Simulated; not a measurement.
TlPd3: single-point calculation

TlPd3 (P1, 4 atoms in the cell), computed with DFT PBE, scalar-relativistic, plane waves, PAW, no spin polarisation.

The structure derives from a Materials Project entry. Figures and captions count atoms from 1; the log counts them from 0 in places.

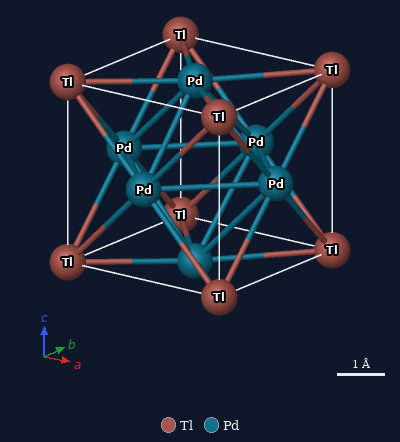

Figure 1. The structure (ball-and-stick view of the cell of the calculation, seen at an oblique angle). Near neighbours in the crystal (not all of them lie inside the picture): Tl has 12 Pd at 2.75 to 2.98 Å; Pd has 8 Pd at 2.73 to 3.01 Å and 4 Tl at 2.75 to 2.98 Å.

**Input**
```yaml
crystal:
  lattice:
    - [4.04772495, 0.0, 0.0]
    - [0.0, 4.04772495, 0.0]
    - [0.0, 0.0, 4.06539534]
  atoms:
    - { symbol: Tl, position: [0.0, 0.0, 0.0] }
    - { symbol: Pd, position: [0.485715395, 0.4743892383, -0.0225581653] }
    - { symbol: Pd, position: [0.5, 0.0, 0.5] }
    - { symbol: Pd, position: [0.0, 0.5, 0.5] }
basis:
  ecutwfc: 420
  fft_grid_basis: typed
kpoints:
  mp_grid: { grid: [8, 8, 8] }
hamiltonian:
  xc: pbe
  pseudopotentials: { kind: paw }
scf:
  occupations: { method: gaussian, width: 0.05 }
output:
  forces: true
  stress: true
  eigenvalues: true
  bader: true
  write_density: true
  volumetric_format: npy
```

Run as:
```bash
dft run input.yaml --threads 1 --pin off --max-ram 2560MiB --backend cpu --events-out ev --progress --plain --runs-dir out
```

**What the program printed**
```
Engine: dft, aarch64-unknown-linux-gnu
Pseudopotentials: kind: paw
Pseudopotential: Tl, paw, valence charge 13, recommended cutoff 420 eV (normal), Tl.paw
Pseudopotential: Pd, paw, valence charge 18, recommended cutoff 420 eV (normal), Pd.paw
Functional definition: PBE
  parameter kappa = 0.804
  parameter beta = 0.06672455060314922
  exchange = pbe_x(kappa = kappa, mu = beta*pi^2/3)
  correlation = pbe_c(beta = beta)
Crystal: 4 atoms, lattice volume = 66.608 Å³
Basis set: ecut = 420 eV, 1325 PW (Γ), exchange–correlation on 60×60×60 points (8 copies of the dense FFT grid, shifted against one another)
Bands: 41, of which v1, the nominal top of the filled ones, is band 34 counted from 1 (33 counted from 0)
Symmetry: 1 space group operations
Space group: P1 (ITA 1), of the structure as read, at distance tolerance 4.1e-5 Å
k-points: 260 of 512 (time reversal used)
Non-local potential: Tl, projectors of the file, l = 0: 2, l = 1: 2, l = 2: 2, l = 3: 1
Non-local potential: Pd, projectors of the file, l = 0: 2, l = 1: 2, l = 2: 2, l = 3: 1
PAW form: soft (Blöchl's): semilocal exchange-correlation on the pseudo side does not see the compensation charge
PAW one-centre angular grid: Tl, 590 points (default); XC on 64 Gauss nodes
PAW one-centre angular grid: Pd, 590 points (default); XC on 64 Gauss nodes
Initial density: superposition of atomic densities (neutral atoms: chi_scale 0, normalization atom), corrected by the library's trained network
Initial wavefunctions: pseudopotential atomic-orbital guess
Functional: x = pbe(κ = 0.804, μ = 0.2195149727645171), c = pbe(β = 0.06672455060314922)
SCF iter   1: F=—  HF=-32363.314304 eV  |F-HF|=—  |Δ(HF+E_count)|=         —  Δρ=4.56e-3  dr2=6.96e-3  ethr=1.77e-3  ⟨swp⟩=6.1  Hψ=41094  notcnv=0  defer=9
preconditioner: auto → Kerker (q_TF=auto, 2.731 Å⁻¹)  [metal: Δε(μ)=0.002 eV  Ē_g=10.704 eV  σ=0.050 eV  W_gap=0.02  n_scr=26 (ndim 8)  ℏωp=29.8 eV  f_vac=0.000  D(μ)=4.88/eV (n_scr^D=56)]
SCF iter   2: F=—  HF=-32363.314522 eV  |F-HF|=—  |Δ(HF+E_count)|=   2.18e-4  Δρ=2.11e-3  dr2=1.37e-3  ethr=1.04e-5  ⟨swp⟩=1.4  Hψ=13200  notcnv=0  defer=129
SCF iter   3: F=—  HF=-32363.314612 eV  |F-HF|=—  |Δ(HF+E_count)|=   9.03e-5  Δρ=4.32e-4  dr2=1.16e-4  ethr=2.04e-6  ⟨swp⟩=1.7  Hψ=12477  notcnv=0  defer=129
SCF iter   4: F=—  HF=-32363.314613 eV  |F-HF|=—  |Δ(HF+E_count)|=   5.67e-7  Δρ=1.17e-4  dr2=1.34e-5  ethr=1.73e-7  ⟨swp⟩=2.3  Hψ=13664  notcnv=0  defer=129
SCF iter   5: F=—  HF=-32363.314620 eV  |F-HF|=—  |Δ(HF+E_count)|=   7.27e-6  Δρ=2.78e-5  dr2=8.67e-7  ethr=2.00e-8  ⟨swp⟩=2.3  Hψ=14328  notcnv=0  defer=129
SCF iter   6: F=-32363.314620 eV  HF=-32363.314620 eV  |F-HF|=4.87e-8  |Δ(HF+E_count)|=   1.35e-7  Δρ=7.75e-6  dr2=6.79e-8  ethr=1.49e-10  ⟨swp⟩=7.7  Hψ=42394  notcnv=0
SCF 1 converged in 6 iterations: F = -32363.314620 eV  dr2 = 6.79e-8
  greatest PAW one-centre occupation: 0.999 electrons in one spin orbital (limit 2), on the Pd atom at site 1 (counted from 0), in its partial waves of l = 0
```

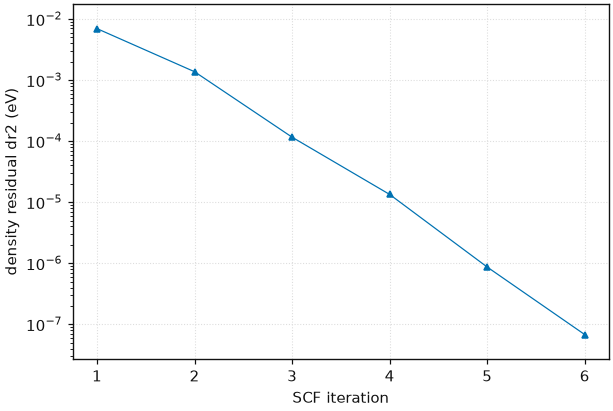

Figure 2. Convergence of the self-consistent field: density residual dr2 against the SCF iteration. The residual falls at every step.

```
SCF converged after 6 iterations
Free energy (F): -32363.314620 eV
Harris-Foulkes:  -32363.314620 eV  (|F-HF|=4.87e-8)
Internal energy: -32363.308284 eV  (E = F + TS)
E sigma→0 (E₀):  -32363.311452 eV
Entropy (-TS):   -0.006336 eV (-1.584 meV/atom)
Fermi energy:    17.633436 eV
--- Per-component energies (eV) ---
  E_band       = -407.233730
  E_kinetic    = 1884.103657
  E_local      = -6496.959649  (includes V_loc(G=0)·N_el)
  E_nonlocal   = 971.077602
  E_hartree    = 2641.965514
  E_xc         = -736.065009
  E_vxc        = -776.717029  (∫ρ·V_xc dr)
  E_paw        = -21422.514149  (= ΣΔE_a)
  E_vpaw       = -1272.683117  (= ΣTr[D̂ρ^β])
  E_aug_tail   = 0.000613  (compensation charges beyond the density's cutoff)
  E_ewald      = -9204.916864
  E_smearing   = -0.006336  (= −TS)
  E_closure    = -0.000000  (closes the sum)
  Σ components = -32363.314620   (vs F -32363.314620, Δ=0.00e0)
--- Forces (eV/Å), atoms counted from 1 ---
  atom   1  Tl    -0.24485406    -0.42199283     0.09182737
  atom   2  Pd     0.40706889     0.71881186     0.58546624
  atom   3  Pd     0.04805829    -0.38124349    -0.34846875
  atom   4  Pd    -0.21029516     0.08438430    -0.32879469
  max |Σ_I F_I| component: 4.02e-5 eV/Å
--- Stress (GPa, compression-positive) ---
        4.144778       0.255729       0.202966
        0.255729       4.087321       0.379206
        0.202966       0.379207       4.117483
  P = ⅓ Tr σ = 4.1165 GPa (41.165 kbar)
--- Band table (eV; the first three rows and the last of 260) ---
  k-point 0: bands = ["-66.1081", "-66.0763", "-66.0685", "-31.9429", "-31.9356", "-31.9286", "-31.8529", "-31.8523", "-31.8416", "-31.7324", "-31.7255", "-31.7242", "6.2487", "6.2548", "6.3753", "6.3834", "6.3870", "8.4047", "12.8620", "13.9917", "14.0033", "14.0319", "14.3150", "14.3282", "16.1496", "16.1920", "16.2176", "16.9005", "16.9602", "17.3673", "17.7473", "17.7823", "17.8101", "18.9395", "18.9964", "19.0403", "22.2964", "25.8276", "25.9187", "27.9134", "27.9287"]
  k-point 1: bands = ["-66.1070", "-66.0774", "-66.0685", "-31.9389", "-31.9321", "-31.9236", "-31.8559", "-31.8537", "-31.8397", "-31.7403", "-31.7275", "-31.7254", "6.2626", "6.2886", "6.3804", "6.3949", "6.3995", "8.5598", "12.9560", "13.9882", "14.0399", "14.0827", "14.2148", "14.4133", "15.9544", "15.9792", "16.1776", "16.7318", "16.9460", "17.2401", "17.3907", "17.4728", "17.8104", "18.0974", "19.6620", "19.6831", "22.7804", "25.9213", "26.3396", "27.7460", "27.7974"]
  k-point 2: bands = ["-66.1040", "-66.0803", "-66.0686", "-31.9287", "-31.9226", "-31.9093", "-31.8628", "-31.8576", "-31.8365", "-31.7592", "-31.7334", "-31.7295", "6.2961", "6.3686", "6.3917", "6.4252", "6.4302", "9.0114", "13.1822", "13.8264", "14.0053", "14.1286", "14.1759", "14.6664", "15.5882", "15.5911", "16.0633", "16.2181", "16.8057", "16.8552", "16.8980", "17.0540", "17.1343", "17.8110", "20.9082", "20.9139", "22.9353", "25.9391", "26.9560", "26.9862", "27.0841"]
  k-point 259: bands = ["-66.0938", "-66.0817", "-66.0771", "-31.9547", "-31.9462", "-31.9395", "-31.9381", "-31.7876", "-31.7843", "-31.7809", "-31.7112", "-31.7056", "6.2861", "6.2928", "6.2967", "6.6036", "6.6080", "10.3280", "13.8546", "13.8752", "13.8986", "14.9829", "15.0291", "15.0556", "16.2341", "16.2879", "16.2965", "16.3622", "16.4768", "16.6090", "16.6340", "16.7135", "17.4604", "17.5096", "17.5188", "18.6056", "19.0940", "22.9608", "22.9878", "23.0011", "32.1565"]
--- Bader charges: 4 sites ---
  site symbol  charge [e]  shift [e]
     0     Tl      0.4455     0.0000
     1     Pd     -0.1484     0.0000
     2     Pd     -0.1481     0.0000
     3     Pd     -0.1490     0.0000
  estimated error of the sums over rays = 2.9e-4 e
```

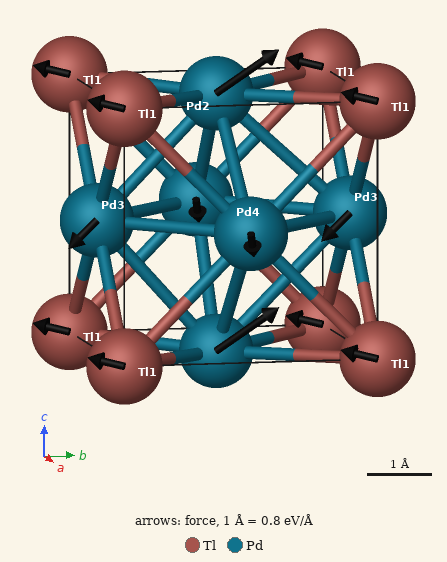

Figure 3. Forces on the atoms as black arrows (ball-and-stick view of the cell of the calculation, seen slightly off an axis; atoms are numbered from 1 in the order of the input). The largest act on Pd2 (1.01 eV/Å); Pd3 (0.52 eV/Å); Tl1 (0.50 eV/Å); Pd4 (0.40 eV/Å). The geometry is not a stationary point of this energy.

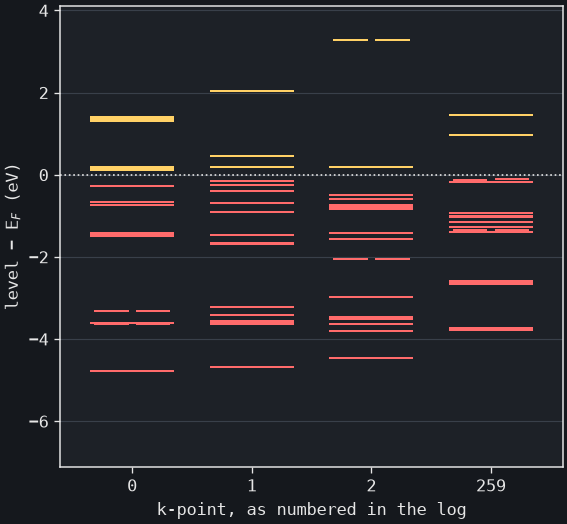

Figure 4. Kohn–Sham levels near the Fermi level (dotted) at the few k-points that the log prints; levels within 0.02 eV of each other stand side by side. The system is metallic on the full mesh.

**Summary**

- outcome: converged
- space group (tolerance 0.01 Å): P1 (1)
- electrons treated: 67
- free energy: −32363.3146 eV
- Fermi energy: 17.633 eV
- gap on the k-point mesh: none (metallic)
- pressure: 4.12 GPa
- largest force (length of the vector): 1.013 eV/Å
- hardware: 1 thread of Arm Neoverse N1, 98 GiB of memory available, shared host
- wall time: 2.2 min
- peak memory: 0.67 GiB

**Remarks**

Spin–orbit coupling is left out, which matters for Tl.
